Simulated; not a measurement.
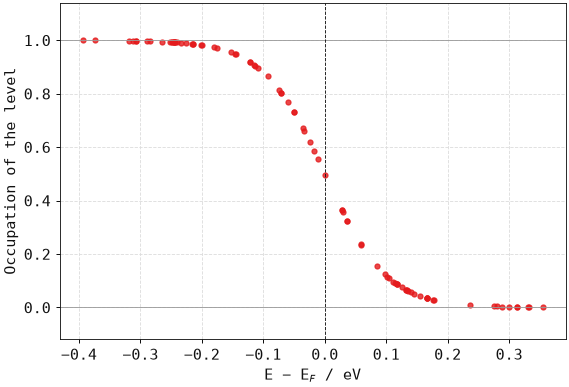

Occupations of the one-electron levels of the k mesh against their energy, from a run on LaBPd3, space group Pm-3m, 5 atoms in the cell, with the program.

Question: Name the smearing function and its width.

Answer: Fermi-Dirac smearing with a width of 0.05 eV. The occupations stay between 0 and 1 and have long exponential tails; the slope at the Fermi level is 1/(4 × width).

Timing: the run behind this (5 atoms in its input) took 5.4 s (wall time) on one thread of Intel Xeon 6975P-C (Granite Rapids). The host was shared, and the program was a development build.
